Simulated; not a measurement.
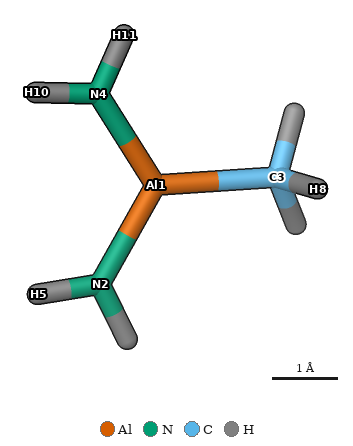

**Figure 1.** The structure as given in the input (stick view, seen at a tilt; atoms are numbered from 1 in the order of the input). Sticks mark near contacts.

**CH7AlN2: single-point calculation**

System: CH7AlN2.
Method: RKS PBE0-D4/def2-TZVPP.

The geometry comes from this level: PBE0-D4/def2-TZVP.

Input file:
```yaml
crystal:
  periodic: [false, false, false]
  atoms:
    - {symbol: Al, position_ang: [0.274434, -0.238206, -0.348666]}
    - {symbol: N, position_ang: [1.821715, 0.140081, 0.430819]}
    - {symbol: C, position_ang: [-1.040588, -1.368589, 0.540898]}
    - {symbol: N, position_ang: [-0.040987, 0.424584, -1.963006]}
    - {symbol: H, position_ang: [2.561425, 0.699458, 0.039945]}
    - {symbol: H, position_ang: [2.086198, -0.187932, 1.344837]}
    - {symbol: H, position_ang: [-0.968206, -1.297795, 1.629714]}
    - {symbol: H, position_ang: [-0.899894, -2.421617, 0.277496]}
    - {symbol: H, position_ang: [-2.063160, -1.102057, 0.259484]}
    - {symbol: H, position_ang: [0.586657, 0.999130, -2.500447]}
    - {symbol: H, position_ang: [-0.890850, 0.269424, -2.479319]}
basis:
  gaussian: {orbitals: def2-TZVPP}
hamiltonian: {xc: pbe0, dispersion: d4}
output: {orbitals: {seedname: orbitals}}
```

Run on 4 threads of Arm Neoverse V2, 23 GiB of memory available, shared host.

Launch command:
```bash
dft run in.yaml --threads 4 --pin off --events-out ev --progress --plain --max-ram 9574MiB
```

Output:
```
Functional definition: PBE0
  name "PBE0"
  cite "Adamo & Barone, J. Chem. Phys. 110, 6158 (1999) doi:10.1063/1.478522"
  cite "Perdew, Burke & Ernzerhof, Phys. Rev. Lett. 77, 3865 (1996) doi:10.1103/PhysRevLett.77.3865"
  parent pbe
  parameter a = 0.25
  parameter kappa = 0.804
  parameter beta = 0.06672455060314922
  exchange = (1 - a)*pbe_x(kappa = kappa, mu = beta*pi^2/3) + a*exact_x
  correlation = pbe_c(beta = beta)
1203 factors; their error is unknown
mean field evaluation 1: about -10706.4182 eV, gradient 9.7e1 eV
mean field evaluation 2: about -10689.7661 eV, gradient 1.2e2 eV
mean field evaluation 4: about -10724.4357 eV, gradient 7.3e0 eV
mean field evaluation 8: about -10724.5524 eV, gradient 7.8e-2 eV
mean field evaluation 16: about -10724.5661 eV, gradient 2.8e-5 eV
mean field -10724.56607135 eV, -394.1205337502 hartree, gradient 2.8e-5 eV, S^2 0.000000; 0 other end points of the search recorded, 0 dependent functions left out
reference -10724.56610362 eV, -394.1205349360 hartree; 20, 20 occupied and 213, 213 virtual orbitals, 1203 factors
Total energy: -10724.71378738 eV, -394.1259622142 hartree
```

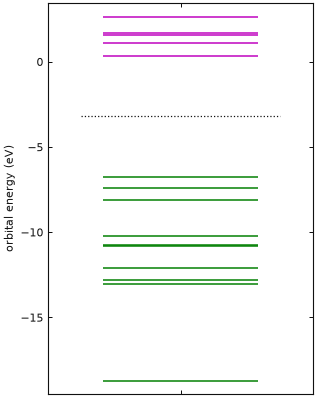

**Figure 2.** Orbital energies near the frontier; the dotted line parts filled from empty levels, and levels within 0.02 eV of each other stand side by side. Highest filled −6.75 eV, lowest empty 0.35 eV, 7.10 eV apart.

Summary:

| quantity | value |
| --- | --- |
| outcome | converged |
| total energy | −10724.7138 eV |
| mean-field energy | −10724.5661 eV |
| dispersion energy | −0.1477 eV |
| SCF solution under orbital rotations | stable |
| HOMO | −6.75 eV |
| LUMO | 0.35 eV |
| wall time | 1.6 s (CPU time 5.7 s) |
| peak memory | 0.53 GiB |
